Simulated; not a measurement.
**Geometry relaxation of W₅SiS₁₀F (part 1 of 5)**

The run: geometry relaxation of W₅SiS₁₀F (slab, 17 atoms in the cell). Method and program: DFT PBE+D3(BJ), scalar-relativistic, plane waves, PAW, spin-polarised.

The structure derives from an entry of the Crystallography Open Database. The input holds or restrains some coordinates. Forces given for the steps count only the free coordinates. It belongs to a series of runs on one base structure; here: SiF put at a top S site. Figures and captions count atoms from 1; the log counts them from 0 in places.

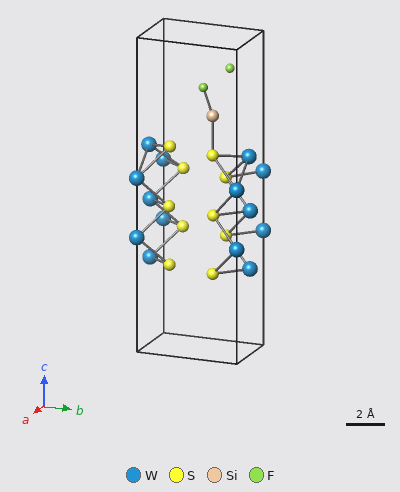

Figure 1. The structure as given in the input (ball-and-stick view of the cell of the calculation, with the vacuum cut short, seen slightly off an axis). An atom can appear more than once, as a periodic image.

Summary:

```json
{"quantity": "outcome", "value": "converged under the restraints of the input"}
{"quantity": "electrons treated", "value": "141"}
{"quantity": "free energy", "value": "−62400.0232 eV"}
{"quantity": "work function, top face", "value": "5.59 eV"}
{"quantity": "work function, bottom face", "value": "4.39 eV"}
{"quantity": "Fermi energy", "value": "0.337 eV"}
{"quantity": "gap on the k-point mesh", "value": "0.04 eV"}
{"quantity": "net moment of the cell", "value": "1.04 μB"}
{"quantity": "integrated absolute moment", "value": "1.23 μB"}
{"quantity": "final volume", "value": "887.21 Å³"}
{"quantity": "work function (upper face)", "value": "5.59 eV"}
{"quantity": "largest force (length of the vector) at the end, held atoms and coordinates included", "value": "3.074 eV/Å"}
{"quantity": "hardware", "value": "4 threads of Arm Neoverse V2, 24 GiB of memory available, shared host"}
{"quantity": "wall time", "value": "48 min (CPU time 3.2 h)"}
{"quantity": "peak memory", "value": "2.9 GiB"}
```

Notes:

Notes on the run: the exchange-correlation potential is rough where the density is thin. Spin–orbit coupling is left out, which matters for W.

Input:
```yaml
crystal:
  lattice:
    - [5.4684362421, 0.0, 0.0]
    - [1.8228120807, 6.0393060482, 0.0]
    - [0.0, 0.0, 26.8644062729]
  atoms:
    - { symbol: W, position: [0.5006554632, 0.9980336103, 0.3164037915] }
    - { symbol: S, position: [0.7472223778, 0.2583328667, 0.3164037915] }
    - { symbol: S, position: [0.920822159, 0.7375335231, 0.3164037915] }
    - { symbol: W, position: [0.0006554632, 0.9980336103, 0.3751656175] }
    - { symbol: S, position: [0.2472223778, 0.2583328667, 0.3751656175] }
    - { symbol: S, position: [0.420822159, 0.7375335231, 0.3751656175] }
    - { symbol: W, position: [0.4913915085, 0.9979630858, 0.4344033721] }
    - { symbol: S, position: [0.7464273645, 0.2534685465, 0.4352903834] }
    - { symbol: S, position: [0.9174547171, 0.7422748724, 0.4352914691] }
    - { symbol: W, position: [0.0014725051, 0.9979944619, 0.4961180476] }
    - { symbol: S, position: [0.2369198019, 0.2611450809, 0.4931924561] }
    - { symbol: S, position: [0.4130947121, 0.7328142157, 0.4929030488] }
    - { symbol: W, position: [0.5320764926, 0.9960297171, 0.5463238195] }
    - { symbol: S, position: [0.7347082629, 0.2606129039, 0.5567596852] }
    - { symbol: S, position: [0.9149475963, 0.7353183599, 0.5572336317] }
    - { symbol: Si, position: [0.9149475963, 0.7353183599, 0.6376374187], spin: 1.0 }
    - { symbol: F, position: [0.9631996994, 0.6548320144, 0.6953345807] }
basis:
  ecutwfc: 420
kpoints:
  mp_grid: { grid: [5, 5, 1] }
hamiltonian:
  xc: pbe
  dispersion: d3bj
scf:
  occupations: { method: gaussian, width: 0.05 }
output:
  forces: true
  eigenvalues: true
  populations: true
  write_density: true
  write_potential: true
  elf: true
  volumetric_format: npy
magnetization:
  spin_polarized: true
relax:
  adjacent_minimum: "off"
  f_tol: 0.03
  max_steps: 70
  constraints: [{ sites: [0, 1, 2, 3, 4, 5] }]
efield:
  axis: 3
  dipole_correction: true
  ramp_width: 0.04
```

Run as:
```bash
dft run input.yaml --threads 4 --pin off --max-ram 10240MiB --backend cpu --events-out ev --progress --plain --runs-dir out
```

What the program printed:
```
Engine: dft, aarch64-unknown-linux-gnu
Pseudopotentials: kind: paw
Pseudopotential: W, paw, valence charge 14, recommended cutoff 420 eV (normal), W.paw
Pseudopotential: S, paw, valence charge 6, recommended cutoff 420 eV (normal), S.paw
Pseudopotential: Si, paw, valence charge 4, recommended cutoff 420 eV (normal), Si.paw
Pseudopotential: F, paw, valence charge 7, recommended cutoff 420 eV (normal), F.paw
Functional definition: PBE
  parameter kappa = 0.804
  parameter beta = 0.06672455060314922
  exchange = pbe_x(kappa = kappa, mu = beta*pi^2/3)
  correlation = pbe_c(beta = beta)
Crystal: 17 atoms, lattice volume = 887.212 Å³
Basis set: ecut = 420 eV, 17355 PW (Γ), exchange–correlation on 80×90×360 points (8 copies of the dense FFT grid, shifted against one another)
Bands: 88, of which v1, the nominal top of the filled ones, is band 71 counted from 1 (70 counted from 0)
Symmetry: 1 space group operations
k-points: 13 of 25 (time reversal used)
Non-local potential: W, projectors of the file, l = 0: 3, l = 1: 2, l = 2: 2, l = 3: 1
Non-local potential: S, projectors of the file, l = 0: 2, l = 1: 2, l = 2: 2
Non-local potential: Si, projectors of the file, l = 0: 2, l = 1: 2, l = 2: 2
Non-local potential: F, projectors of the file, l = 0: 2, l = 1: 2, l = 2: 1
PAW form: soft (Blöchl's): semilocal exchange-correlation on the pseudo side does not see the compensation charge
PAW one-centre angular grid: W, 590 points (default); XC on 64 Gauss nodes
PAW one-centre angular grid: S, 110 points (default); XC on 64 Gauss nodes
PAW one-centre angular grid: Si, 110 points (default); XC on 64 Gauss nodes
PAW one-centre angular grid: F, 110 points (default); XC on 64 Gauss nodes
Initial density: superposition of atomic densities (neutral atoms: chi_scale 0, normalization atom)
Starting moments: Σ|m| = 1 μB on 1 of 17 sites
Initial wavefunctions: pseudopotential atomic-orbital guess
Functional: x = pbe(κ = 0.804, μ = 0.2195149727645171), c = pbe(β = 0.06672455060314922)
SCF iter   1: F=—  HF=-62400.541379 eV  |F-HF|=—  |Δ(HF+E_count)|=         —  Δρ=1.80e-2 (↑1.78e-2 ↓1.80e-2)  dr2=2.21e1  dr2_m=5.20e-2  M=0.640 μB ∫|m|=0.702 μB  β_m=0.83  ethr=3.10e-3  p=-0.000 e·Å  D=-5.59e-8 V/Å  ΔV_dip=0.00 eV  dr2_dipole=1.97e-2  V_vac-E_F(+/−)=5.72/5.72 eV  ⟨swp⟩=8.0  Hψ=10636  notcnv=0
Mixer restart at iter 1: flushing history
efield: sawtooth ramp at fractional position 0.9859 (placed from the atoms, in the widest stretch of the axis that holds none; the zero of the levels goes with the place), width 0.0400; the density the first Hamiltonian is built on has a dipole p = -0.000 e·Å; the dipole correction subtracts the counter field D = -5.59e-8 V/Å, which shifts the + side's vacuum level by +0.00 eV against the − side's; the planar-averaged density in the ramp window peaks in size at 2.9e-7 e/Å³
preconditioner: auto → LDOS  [metal: Δε(μ)=0.001 eV  Ē_g=8.210 eV  σ=0.050 eV  W_gap=0.01  n_scr=112 (ndim 8)  ℏωp=12.4 eV  f_vac=0.578  D(μ)=6.99/eV (n_scr^D=20)]
spin=Collinear: LDOS preconditioning applied to the charge; magnetization (m = ρ↑ − ρ↓) channel mixes plain (no charge-response kernel on spin).
SCF iter   2: F=—  HF=-62396.758262 eV  |F-HF|=—  |Δ(HF+E_count)|=    3.78e0  Δρ=1.03e-2 (↑1.02e-2 ↓1.03e-2)  dr2=8.78e0  dr2_m=9.11e-3  M=0.684 μB ∫|m|=0.752 μB  β_m=0.34  ethr=3.10e-3  p=-0.166 e·Å  D=-3.38e-2 V/Å  ΔV_dip=0.91 eV  dr2_dipole=1.52e0  V_vac-E_F(+/−)=5.62/4.71 eV  ⟨swp⟩=3.0  Hψ=4615  notcnv=0  defer=289
density mixer auto → msr1: a metal under ldos (density of states about μ 0.85 of a free-electron gas's, 112 screened modes)
SCF iter   3: F=—  HF=-62395.894149 eV  |F-HF|=—  |Δ(HF+E_count)|=   8.64e-1  Δρ=6.14e-3 (↑5.67e-3 ↓6.14e-3)  dr2=2.69e0  dr2_m=1.07e-2  M=0.835 μB ∫|m|=0.892 μB  β_m=0.48  ethr=3.10e-3  p=-0.151 e·Å  D=-3.08e-2 V/Å  ΔV_dip=0.83 eV  dr2_dipole=5.70e-1  V_vac-E_F(+/−)=5.46/4.64 eV  ⟨swp⟩=2.0  Hψ=3609  notcnv=0  defer=289
SCF iter   4: F=—  HF=-62395.753910 eV  |F-HF|=—  |Δ(HF+E_count)|=   1.40e-1  Δρ=2.73e-3 (↑2.51e-3 ↓2.73e-3)  dr2=5.52e-1  dr2_m=4.14e-3  M=0.886 μB ∫|m|=0.968 μB  β_m=0.47  ethr=1.91e-3  p=-0.161 e·Å  D=-3.29e-2 V/Å  ΔV_dip=0.88 eV  dr2_dipole=6.47e-2  V_vac-E_F(+/−)=5.41/4.53 eV  ⟨swp⟩=2.2  Hψ=2616  notcnv=0  defer=283
SCF iter   5: F=—  HF=-62395.733264 eV  |F-HF|=—  |Δ(HF+E_count)|=   2.06e-2  Δρ=1.27e-3 (↑1.11e-3 ↓1.27e-3)  dr2=9.40e-2  dr2_m=2.27e-3  M=0.901 μB ∫|m|=1.004 μB  β_m=0.45  ethr=3.91e-4  p=-0.153 e·Å  D=-3.12e-2 V/Å  ΔV_dip=0.84 eV  dr2_dipole=1.12e-2  V_vac-E_F(+/−)=5.40/4.56 eV  ⟨swp⟩=2.2  Hψ=3123  notcnv=0  defer=283
SCF iter   6: F=—  HF=-62395.737230 eV  |F-HF|=—  |Δ(HF+E_count)|=         —  Δρ=6.51e-4 (↑6.51e-4 ↓6.44e-4)  dr2=1.18e-2  dr2_m=1.65e-3  M=0.925 μB ∫|m|=1.051 μB  β_m=0.45  ethr=6.67e-5  p=-0.154 e·Å  D=-3.14e-2 V/Å  ΔV_dip=0.84 eV  dr2_dipole=1.89e-3  V_vac-E_F(+/−)=5.37/4.53 eV  ⟨swp⟩=2.0  Hψ=3406  notcnv=0  defer=285
SCF iter   7: F=—  HF=-62395.741323 eV  |F-HF|=—  |Δ(HF+E_count)|=   4.09e-3  Δρ=4.42e-4 (↑4.42e-4 ↓3.82e-4)  dr2=3.68e-3  dr2_m=7.64e-4  M=0.936 μB ∫|m|=1.075 μB  β_m=0.69  ethr=8.35e-6  p=-0.151 e·Å  D=-3.07e-2 V/Å  ΔV_dip=0.83 eV  dr2_dipole=2.05e-4  V_vac-E_F(+/−)=5.35/4.52 eV  ⟨swp⟩=2.1  Hψ=3447  notcnv=0  defer=285
SCF iter   8: F=—  HF=-62395.744336 eV  |F-HF|=—  |Δ(HF+E_count)|=   3.01e-3  Δρ=2.12e-4 (↑2.12e-4 ↓2.08e-4)  dr2=4.18e-3  dr2_m=1.42e-4  M=0.953 μB ∫|m|=1.112 μB  β_m=0.57  ethr=2.61e-6  p=-0.149 e·Å  D=-3.04e-2 V/Å  ΔV_dip=0.82 eV  dr2_dipole=5.76e-4  V_vac-E_F(+/−)=5.32/4.51 eV  ⟨swp⟩=2.0  Hψ=3817  notcnv=0  defer=286
SCF iter   9: F=—  HF=-62395.744260 eV  |F-HF|=—  |Δ(HF+E_count)|=   7.58e-5  Δρ=9.24e-5 (↑9.24e-5 ↓8.09e-5)  dr2=1.55e-4  dr2_m=3.46e-5  M=0.956 μB ∫|m|=1.124 μB  β_m=0.69  ethr=2.61e-6  p=-0.147 e·Å  D=-2.99e-2 V/Å  ΔV_dip=0.80 eV  dr2_dipole=2.61e-5  V_vac-E_F(+/−)=5.31/4.51 eV  ⟨swp⟩=2.0  Hψ=3252  notcnv=0  defer=286
SCF iter  10: F=—  HF=-62395.744453 eV  |F-HF|=—  |Δ(HF+E_count)|=   1.93e-4  Δρ=4.87e-5 (↑4.87e-5 ↓4.12e-5)  dr2=8.37e-5  dr2_m=7.83e-6  M=0.959 μB ∫|m|=1.134 μB  β_m=0.64  ethr=1.10e-7  p=-0.146 e·Å  D=-2.98e-2 V/Å  ΔV_dip=0.80 eV  dr2_dipole=9.12e-7  V_vac-E_F(+/−)=5.31/4.51 eV  ⟨swp⟩=2.3  Hψ=3686  notcnv=0  defer=286
SCF iter  11: F=—  HF=-62395.744496 eV  |F-HF|=—  |Δ(HF+E_count)|=   4.24e-5  Δρ=2.11e-5 (↑2.11e-5 ↓2.02e-5)  dr2=1.12e-5  dr2_m=2.46e-6  M=0.961 μB ∫|m|=1.139 μB  β_m=0.66  ethr=5.94e-8  p=-0.146 e·Å  D=-2.98e-2 V/Å  ΔV_dip=0.80 eV  dr2_dipole=7.23e-7  V_vac-E_F(+/−)=5.31/4.51 eV  ⟨swp⟩=2.0  Hψ=3320  notcnv=0  defer=286
SCF iter  12: F=—  HF=-62395.744508 eV  |F-HF|=—  |Δ(HF+E_count)|=   1.18e-5  Δρ=1.30e-5 (↑1.30e-5 ↓1.27e-5)  dr2=1.86e-6  dr2_m=1.13e-6  M=0.961 μB ∫|m|=1.141 μB  β_m=0.70  ethr=7.93e-9  p=-0.146 e·Å  D=-2.97e-2 V/Å  ΔV_dip=0.80 eV  dr2_dipole=2.20e-10  V_vac-E_F(+/−)=5.31/4.51 eV  ⟨swp⟩=3.0  Hψ=3878  notcnv=0  defer=286
SCF iter  13: F=—  HF=-62395.744513 eV  |F-HF|=—  |Δ(HF+E_count)|=   5.08e-6  Δρ=9.07e-6 (↑9.07e-6 ↓8.88e-6)  dr2=1.00e-6  dr2_m=5.70e-7  M=0.961 μB ∫|m|=1.141 μB  β_m=0.74  ethr=1.32e-9  p=-0.146 e·Å  D=-2.97e-2 V/Å  ΔV_dip=0.80 eV  dr2_dipole=7.35e-9  V_vac-E_F(+/−)=5.31/4.51 eV  ⟨swp⟩=3.1  Hψ=4957  notcnv=0  defer=286
SCF iter  14: F=—  HF=-62395.744516 eV  |F-HF|=—  |Δ(HF+E_count)|=   2.87e-6  Δρ=5.53e-6 (↑5.53e-6 ↓5.09e-6)  dr2=5.52e-7  dr2_m=1.84e-7  M=0.961 μB ∫|m|=1.142 μB  β_m=0.78  ethr=7.10e-10  p=-0.146 e·Å  D=-2.97e-2 V/Å  ΔV_dip=0.80 eV  dr2_dipole=4.91e-9  V_vac-E_F(+/−)=5.31/4.51 eV  ⟨swp⟩=19.5  Hψ=24048  notcnv=0
SCF iter  15: F=-62395.744517 eV  HF=-62395.744517 eV  |F-HF|=1.01e-7  |Δ(HF+E_count)|=   1.17e-6  Δρ=3.06e-6 (↑2.95e-6 ↓3.06e-6)  dr2=3.49e-7  dr2_m=4.67e-8  M=0.961 μB ∫|m|=1.143 μB  ethr=3.91e-10  p=-0.146 e·Å  D=-2.97e-2 V/Å  ΔV_dip=0.80 eV  dr2_dipole=1.11e-9  V_vac-E_F(+/−)=5.31/4.51 eV  ⟨swp⟩=14.0  Hψ=19184  notcnv=0
WARN: dispersion: an atom stands within reach of a switch of its C6 between two reference coordination numbers of its element: through that C6 alone, e_disp changes by 0.025 eV or more while the distances to its neighbours run over a stretch of 0.05 Å that contains this geometry (sites counted from 0 in the run's list of atoms or, in a supercell that it derives, in that cell's: here a list of 17) — site 12 (W): coordination number 6.576 (about 6.36 to 6.79 with every neighbour 0.05 Å farther or nearer), switch near 6.422 between the references 10.915 (weight 1.00) and 1.929 (weight 0.00), e_disp changing by some 0.11 eV. This is how the published method behaves, and the energy and the forces stay consistent. Where you compare this geometry's total energy with another's, compare their components.e_disp too, and, where the geometries are yours to choose, keep both on one side of the switch, which a site's coordination number tells: a relaxation that ends in reach of it can search the other side under relax.adjacent_minimum: search, except where no move that the cell, the constraints and the symmetry allow carries the atom there
SCF 1 converged in 15 iterations: F = -62395.744517 eV  dr2 = 3.49e-7
  greatest PAW one-centre occupation: 1.000 electrons in one spin orbital (limit 2), on the W atom at site 12 (counted from 0), in its partial waves of l = 0
relax step   1: F+E_penalty+E_count = -62395.74451662 eV  Δ(F+E_penalty+E_count) = +0.000e0 eV  max|allowed force component| = 1.516e0 eV/Å  Δτ_max = 0.0000 Å  (15 SCF iters, dr2 threshold 2.25e-5 eV, accepted)
Initial density: handed on by an earlier stage of this run
Starting moments: Σ|m| = 1 μB on 1 of 17 sites; this step starts from the density that it was given
Initial wavefunctions: those handed on with the density
iter 1 solved again at ethr=1.53e-4 eV; its pass at ethr=3.10e-3 eV (dr2=2.16e-1 eV) is discarded
SCF iter   1: F=—  HF=-62396.285917 eV  |F-HF|=—  |Δ(HF+E_count)|=         —  Δρ=2.80e-3 (↑2.80e-3 ↓2.77e-3)  dr2=2.16e-1  dr2_m=7.65e-3  M=1.001 μB ∫|m|=1.161 μB  β_m=1.00  ethr=1.53e-4  p=-0.146 e·Å  D=-2.97e-2 V/Å  ΔV_dip=0.80 eV  dr2_dipole=1.89e-4  V_vac-E_F(+/−)=5.30/4.50 eV  ⟨swp⟩=2.0  Hψ=9522  notcnv=0  defer=281
efield: sawtooth ramp at fractional position 0.9859 (handed on by an earlier solve), width 0.0400; the density the first Hamiltonian is built on has a dipole p = -0.146 e·Å; the dipole correction subtracts the counter field D = -2.97e-2 V/Å, which shifts the + side's vacuum level by +0.80 eV against the − side's; the planar-averaged density in the ramp window peaks in size at 3.2e-7 e/Å³
preconditioner: auto → Resta (q_TF=auto, 2.008 Å⁻¹)  ε∞=3.7  [insulator: Δε(μ)=0.049 eV  Ē_g=7.572 eV  σ=0.050 eV  W_gap=0.50  n_scr=112 (ndim 8)  ℏωp=12.4 eV  f_vac=0.592  D(μ)=2.52/eV (n_scr^D=6)  ε∞_Penn≈3.7  vacuum switching on, ρ_ref=4.2e-3 e/Å³]
spin=Collinear: Resta preconditioning applied to the charge; magnetization (m = ρ↑ − ρ↓) channel mixes plain (no charge-response kernel on spin).
SCF iter   2: F=—  HF=-62396.279918 eV  |F-HF|=—  |Δ(HF+E_count)|=   6.00e-3  Δρ=1.86e-3 (↑1.72e-3 ↓1.86e-3)  dr2=8.71e-2  dr2_m=8.99e-4  M=1.007 μB ∫|m|=1.183 μB  β_m=1.00  ethr=1.53e-4  p=-0.150 e·Å  D=-3.07e-2 V/Å  ΔV_dip=0.82 eV  dr2_dipole=4.97e-6  V_vac-E_F(+/−)=5.33/4.50 eV  ⟨swp⟩=2.2  Hψ=3485  notcnv=0  defer=286  κ⁻¹=1.0e0(r=1)
density mixer auto → broyden: gapped, with many states about μ (density of states about μ 0.86 of a free-electron gas's, 112 screened modes)
SCF iter   3: F=—  HF=-62396.269565 eV  |F-HF|=—  |Δ(HF+E_count)|=   1.04e-2  Δρ=7.22e-4 (↑7.02e-4 ↓7.22e-4)  dr2=1.37e-2  dr2_m=7.32e-5  M=1.012 μB ∫|m|=1.218 μB  β_m=1.00  ethr=6.18e-5  p=-0.150 e·Å  D=-3.07e-2 V/Å  ΔV_dip=0.82 eV  dr2_dipole=1.03e-5  V_vac-E_F(+/−)=5.33/4.51 eV  ⟨swp⟩=2.4  Hψ=3515  notcnv=0  defer=287  κ⁻¹=1.1e-1(r=2)
SCF iter   4: F=—  HF=-62396.267845 eV  |F-HF|=—  |Δ(HF+E_count)|=   1.72e-3  Δρ=3.29e-4 (↑3.29e-4 ↓2.94e-4)  dr2=3.11e-3  dr2_m=7.42e-5  M=1.010 μB ∫|m|=1.218 μB  β_m=1.00  ethr=9.69e-6  p=-0.150 e·Å  D=-3.07e-2 V/Å  ΔV_dip=0.82 eV  dr2_dipole=9.24e-5  V_vac-E_F(+/−)=5.34/4.51 eV  ⟨swp⟩=2.0  Hψ=3258  notcnv=0  defer=287  κ⁻¹=6.3e-2(r=3)
SCF iter   5: F=—  HF=-62396.267873 eV  |F-HF|=—  |Δ(HF+E_count)|=   2.77e-5  Δρ=1.93e-4 (↑1.93e-4 ↓1.77e-4)  dr2=1.77e-3  dr2_m=3.37e-5  M=1.008 μB ∫|m|=1.210 μB  β_m=1.00  ethr=2.21e-6  p=-0.153 e·Å  D=-3.11e-2 V/Å  ΔV_dip=0.84 eV  dr2_dipole=2.00e-4  V_vac-E_F(+/−)=5.34/4.51 eV  ⟨swp⟩=2.0  Hψ=3012  notcnv=0  defer=287  κ⁻¹=2.7e-2(r=4)
SCF iter   6: F=—  HF=-62396.267921 eV  |F-HF|=—  |Δ(HF+E_count)|=   4.80e-5  Δρ=1.33e-4 (↑1.33e-4 ↓1.24e-4)  dr2=6.53e-4  dr2_m=1.62e-5  M=1.007 μB ∫|m|=1.204 μB  β_m=1.00  ethr=1.25e-6  p=-0.151 e·Å  D=-3.07e-2 V/Å  ΔV_dip=0.83 eV  dr2_dipole=1.07e-4  V_vac-E_F(+/−)=5.34/4.51 eV  ⟨swp⟩=1.2  Hψ=2293  notcnv=0  defer=287  κ⁻¹=4.5e-3(r=5)
SCF iter   7: F=—  HF=-62396.267947 eV  |F-HF|=—  |Δ(HF+E_count)|=   2.58e-5  Δρ=6.39e-5 (↑6.39e-5 ↓6.26e-5)  dr2=1.25e-4  dr2_m=3.38e-6  M=1.007 μB ∫|m|=1.198 μB  β_m=1.00  ethr=4.63e-7  p=-0.153 e·Å  D=-3.11e-2 V/Å  ΔV_dip=0.84 eV  dr2_dipole=1.31e-6  V_vac-E_F(+/−)=5.35/4.51 eV  ⟨swp⟩=2.0  Hψ=3455  notcnv=0  defer=287  κ⁻¹=1.8e-3(r=6)
iter 8 did not close the SCF: its close was put off for a magnetic moment that had not settled (scf_convergence_deferred on its scf_iter line)
SCF iter   8: F=-62396.267931 eV  HF=-62396.267974 eV  |F-HF|=4.24e-5  |Δ(HF+E_count)|=   2.71e-5  Δρ=5.38e-5 (↑5.38e-5 ↓3.43e-5)  dr2=9.41e-5  dr2_m=5.18e-6  M=1.007 μB ∫|m|=1.196 μB  β_m=1.00  ethr=7.09e-8  p=-0.152 e·Å  D=-3.11e-2 V/Å  ΔV_dip=0.83 eV  dr2_dipole=2.76e-6  V_vac-E_F(+/−)=5.35/4.51 eV  ⟨swp⟩=20.2  Hψ=25370  notcnv=0  κ⁻¹=3.0e-4(r=7)
iter 9 did not close the SCF: its close was put off for a magnetic moment that had not settled (scf_convergence_deferred on its scf_iter line)
SCF iter   9: F=-62396.267940 eV  HF=-62396.267995 eV  |F-HF|=5.50e-5  |Δ(HF+E_count)|=   2.10e-5  Δρ=3.90e-5 (↑3.90e-5 ↓1.78e-5)  dr2=7.06e-5  dr2_m=1.98e-6  M=1.007 μB ∫|m|=1.197 μB  β_m=1.00  ethr=6.68e-8  p=-0.152 e·Å  D=-3.10e-2 V/Å  ΔV_dip=0.83 eV  dr2_dipole=3.46e-6  V_vac-E_F(+/−)=5.35/4.51 eV  ⟨swp⟩=13.8  Hψ=21665  notcnv=0  κ⁻¹=4.2e-5(r=8)
SCF iter  10: F=-62396.267974 eV  HF=-62396.267999 eV  |F-HF|=2.55e-5  |Δ(HF+E_count)|=   4.31e-6  Δρ=1.73e-5 (↑1.73e-5 ↓1.53e-5)  dr2=2.90e-5  dr2_m=9.22e-8  M=1.007 μB ∫|m|=1.199 μB  ethr=5.01e-8  p=-0.152 e·Å  D=-3.10e-2 V/Å  ΔV_dip=0.83 eV  dr2_dipole=2.51e-6  V_vac-E_F(+/−)=5.34/4.51 eV  ⟨swp⟩=13.3  Hψ=21169  notcnv=0
SCF 2 converged in 10 iterations: F = -62396.267974 eV  dr2 = 2.90e-5
[... from here on the iterations of each SCF are left out, up to the last one ...]
```
